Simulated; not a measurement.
**Run report: Nb3Pd, single-point calculation**

Nb3Pd (Cmmm, 4 atoms in the cell), computed with DFT PBEsol, scalar-relativistic, plane waves, PAW, no spin polarisation.

The structure derives from a Materials Project entry. Figures and captions count atoms from 1; the log counts them from 0 in places.

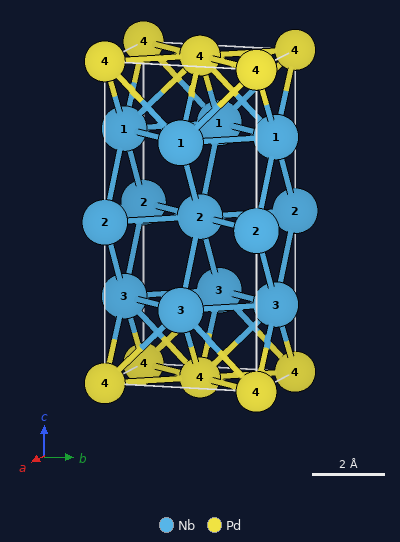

The structure (ball-and-stick view of the cell 2 times as large as that of the calculation, set on its symmetry axes, seen slightly off an axis; atoms are numbered from 1 in the order of the input).

Key numbers

- outcome: converged
- space group (tolerance 0.01 Å): Cmmm (65)
- electrons treated: 57
- free energy: −20393.6539 eV
- Fermi energy: 18.103 eV
- gap on the k-point mesh: none (metallic)
- pressure: −7.09 GPa
- largest force (length of the vector): 0.010 eV/Å
- hardware: 1 thread of Arm Neoverse V1, 112 GiB of memory available, shared host
- wall time: 34 s
- peak memory: 0.47 GiB

Notes

The cell is under a tension of 7.1 GPa at this level, so it is not at its equilibrium volume.

Input
```yaml
crystal:
  lattice:
    - [1.72259245, -2.21736247, 0.0]
    - [1.72259245, 2.21736247, 0.0]
    - [0.0, 0.0, 9.07671397]
  atoms:
    - { symbol: Nb, position: [0.5, 0.5, 0.7602057] }
    - { symbol: Nb, position: [0.0, 0.0, 0.5] }
    - { symbol: Nb, position: [0.5, 0.5, 0.2397943] }
    - { symbol: Pd, position: [0.0, 0.0, 0.0] }
basis:
  ecutwfc: 420
  fft_grid_basis: typed
kpoints:
  mp_grid: { grid: [12, 12, 4] }
hamiltonian:
  xc: pbesol
  pseudopotentials: { kind: paw }
scf:
  occupations: { method: gaussian, width: 0.05 }
output:
  forces: true
  stress: true
  eigenvalues: true
  bader: true
  write_density: true
  volumetric_format: npy
```

Launch command:
```bash
dft run input.yaml --threads 1 --pin off --max-ram 2560MiB --backend cpu --events-out ev --progress --plain --runs-dir out
```

What the program printed
```
Engine: dft, aarch64-unknown-linux-gnu
Pseudopotentials: kind: paw
Pseudopotential: Nb, paw, valence charge 13, recommended cutoff 420 eV (normal), Nb.paw
Pseudopotential: Pd, paw, valence charge 18, recommended cutoff 420 eV (normal), Pd.paw
Functional definition: PBEsol
  exchange = pbesol_x
  correlation = pbesol_c
Crystal: 4 atoms, lattice volume = 69.339 Å³
Basis set: ecut = 420 eV, 1369 PW (Γ), exchange–correlation on 40×40×128 points (8 copies of the dense FFT grid, shifted against one another)
Bands: 35, of which v1, the nominal top of the filled ones, is band 29 counted from 1 (28 counted from 0)
Symmetry: 8 space group operations
Space group: Cmmm (ITA 65), of the structure as read, at distance tolerance 4.1e-5 Å
k-points: 129 of 576
Non-local potential: Nb, projectors of the file, l = 0: 3, l = 1: 2, l = 2: 2, l = 3: 1
Non-local potential: Pd, projectors of the file, l = 0: 2, l = 1: 2, l = 2: 2, l = 3: 1
PAW form: soft (Blöchl's): semilocal exchange-correlation on the pseudo side does not see the compensation charge
PAW frozen core: Nb, regenerated for the run's functional, and the local potential with it (the file was generated under x = pbe(κ = 0.804, μ = 0.2195149727645171), c = pbe(β = 0.06672455060314922))
PAW frozen core: Pd, regenerated for the run's functional, and the local potential with it (the file was generated under x = pbe(κ = 0.804, μ = 0.2195149727645171), c = pbe(β = 0.06672455060314922))
PAW one-centre angular grid: Nb, 590 points (default); XC on 64 Gauss nodes
PAW one-centre angular grid: Pd, 590 points (default); XC on 64 Gauss nodes
Initial density: superposition of atomic densities (neutral atoms: chi_scale 0, normalization atom), corrected by the library's trained network
Initial wavefunctions: pseudopotential atomic-orbital guess
Functional: x = pbesol(κ = 0.804, μ = 0.12345679012345678), c = pbesol(β = 0.046)
SCF iter   1: F=—  HF=-20393.672286 eV  |F-HF|=—  |Δ(HF+E_count)|=         —  Δρ=1.01e-2  dr2=2.89e-1  ethr=1.77e-3  ⟨swp⟩=5.2  Hψ=15650  notcnv=0
preconditioner: auto → Kerker (q_TF=auto, 2.641 Å⁻¹)  [metal: Δε(μ)=0.003 eV  Ē_g=4.538 eV  σ=0.050 eV  W_gap=0.04  n_scr=18 (ndim 8)  ℏωp=22.3 eV  f_vac=0.000  D(μ)=4.21/eV (n_scr^D=46)]
SCF iter   2: F=—  HF=-20393.658024 eV  |F-HF|=—  |Δ(HF+E_count)|=   1.43e-2  Δρ=4.34e-3  dr2=6.51e-2  ethr=5.06e-4  ⟨swp⟩=1.0  Hψ=5552  notcnv=0  defer=14
SCF iter   3: F=—  HF=-20393.654029 eV  |F-HF|=—  |Δ(HF+E_count)|=   3.99e-3  Δρ=7.68e-4  dr2=1.73e-3  ethr=1.14e-4  ⟨swp⟩=1.2  Hψ=4359  notcnv=0  defer=43
SCF iter   4: F=—  HF=-20393.653911 eV  |F-HF|=—  |Δ(HF+E_count)|=   1.17e-4  Δρ=2.24e-4  dr2=8.04e-5  ethr=3.04e-6  ⟨swp⟩=1.1  Hψ=4342  notcnv=0  defer=43
SCF iter   5: F=—  HF=-20393.653900 eV  |F-HF|=—  |Δ(HF+E_count)|=   1.13e-5  Δρ=4.41e-5  dr2=2.37e-6  ethr=1.41e-7  ⟨swp⟩=2.0  Hψ=5808  notcnv=0  defer=86
SCF iter   6: F=-20393.653900 eV  HF=-20393.653900 eV  |F-HF|=4.53e-8  |Δ(HF+E_count)|=   1.81e-7  Δρ=7.47e-6  dr2=6.76e-8  ethr=1.75e-10  ⟨swp⟩=6.6  Hψ=18451  notcnv=0
SCF 1 converged in 6 iterations: F = -20393.653900 eV  dr2 = 6.76e-8
  greatest PAW one-centre occupation: 0.999 electrons in one spin orbital (limit 2), on the Pd atom at site 3 (counted from 0), in its partial waves of l = 0
```

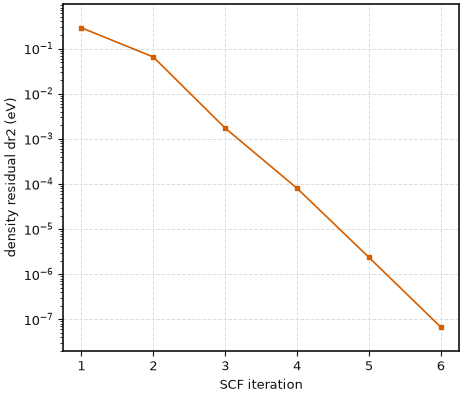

Convergence of the self-consistent field: density residual dr2 against the SCF iteration. The residual falls at every step.

```
SCF converged after 6 iterations
Free energy (F): -20393.653900 eV
Harris-Foulkes:  -20393.653900 eV  (|F-HF|=4.53e-8)
Internal energy: -20393.649098 eV  (E = F + TS)
E sigma→0 (E₀):  -20393.651499 eV
Entropy (-TS):   -0.004802 eV (-1.201 meV/atom)
Fermi energy:    18.103073 eV
--- Per-component energies (eV) ---
  E_band       = -372.039041
  E_kinetic    = 1696.250109
  E_local      = -4497.647885  (includes V_loc(G=0)·N_el)
  E_nonlocal   = 582.474024
  E_hartree    = 1675.448984
  E_xc         = -690.945386
  E_vxc        = -848.444025  (∫ρ·V_xc dr)
  E_paw        = -12737.489589  (= ΣΔE_a)
  E_vpaw       = -655.576927  (= ΣTr[D̂ρ^β])
  E_aug_tail   = 0.000217  (compensation charges beyond the density's cutoff)
  E_ewald      = -6422.608223
  E_core_change = 0.868651  (= ΣΔE_core)
  E_smearing   = -0.004802  (= −TS)
  E_closure    = -0.000000  (closes the sum)
  Σ components = -20393.653900   (vs F -20393.653900, Δ=0.00e0)
--- Forces (eV/Å), atoms counted from 1 ---
  atom   1  Nb     0.00000000     0.00000000    -0.01040404
  atom   2  Nb    -0.00000000    -0.00000000     0.00000000
  atom   3  Nb     0.00000000     0.00000000     0.01040404
  atom   4  Pd    -0.00000000    -0.00000000     0.00000000
  max |Σ_I F_I| component: 3.94e-31 eV/Å
--- Stress (GPa, compression-positive) ---
       -7.048693       0.000000      -0.000000
        0.000000      -7.144206      -0.000000
       -0.000000      -0.000000      -7.073926
  P = ⅓ Tr σ = -7.0889 GPa (-70.889 kbar)
--- Band table (eV; the first three rows and the last of 129) ---
  k-point 0: bands = ["-66.4617", "-36.3906", "-36.3779", "-36.0242", "-32.3094", "-32.0935", "-32.0077", "-12.8168", "-12.5548", "-12.0113", "-11.9720", "-11.9033", "-11.7272", "-11.7244", "-11.5870", "-11.4306", "11.5437", "13.0910", "13.7892", "13.8714", "13.9889", "15.4080", "16.0879", "16.1424", "16.2071", "16.5116", "16.5536", "17.4826", "17.8615", "18.6053", "19.5692", "20.1436", "20.5525", "21.0258", "21.3292"]
  k-point 1: bands = ["-66.4617", "-36.3920", "-36.3764", "-36.0243", "-32.3094", "-32.0935", "-32.0077", "-12.8228", "-12.5458", "-12.0124", "-11.9707", "-11.9064", "-11.7272", "-11.7245", "-11.5871", "-11.4306", "11.6718", "12.9699", "13.3659", "13.8732", "14.2805", "15.4171", "16.0654", "16.1710", "16.2070", "16.6322", "16.7079", "17.4350", "18.1311", "18.5200", "19.3274", "19.7290", "20.9787", "20.9843", "21.4191"]
  k-point 2: bands = ["-66.4617", "-36.3932", "-36.3751", "-36.0243", "-32.3094", "-32.0935", "-32.0077", "-12.8285", "-12.5370", "-12.0135", "-11.9695", "-11.9096", "-11.7271", "-11.7246", "-11.5873", "-11.4306", "11.8655", "12.6663", "13.2751", "13.8751", "14.3594", "15.4263", "16.0104", "16.1991", "16.2070", "16.7408", "16.9496", "17.3775", "18.3807", "18.8309", "18.9147", "19.1631", "20.9446", "21.4249", "21.5042"]
  k-point 128: bands = ["-66.4342", "-36.1233", "-36.1176", "-35.7762", "-32.2776", "-32.2124", "-32.2041", "-13.0139", "-12.9540", "-12.6773", "-12.6112", "-12.6065", "-12.3963", "-12.2820", "-12.2110", "-11.8277", "13.2360", "13.4956", "13.6965", "14.1857", "14.4075", "14.6838", "14.8451", "16.5481", "17.2617", "17.6130", "17.7494", "18.0797", "19.6024", "20.5108", "20.6280", "20.6764", "21.7252", "23.4083", "23.7759"]
--- Bader charges: 4 sites ---
  site symbol  charge [e]  shift [e]
     0     Nb      0.3399     0.0000
     1     Nb      0.0618     0.0000
     2     Nb      0.3399     0.0000
     3     Pd     -0.7416     0.0001
  estimated error of the sums over rays = 4.4e-4 e
```

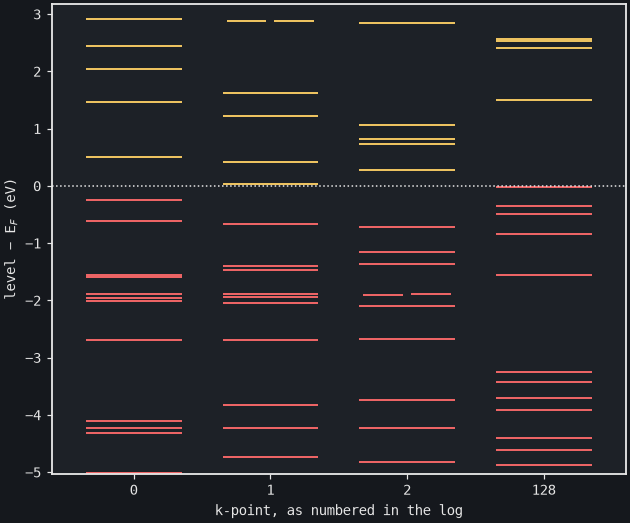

Kohn–Sham levels near the Fermi level (dotted) at the few k-points that the log prints; levels within 0.02 eV of each other stand side by side. The system is metallic on the full mesh.
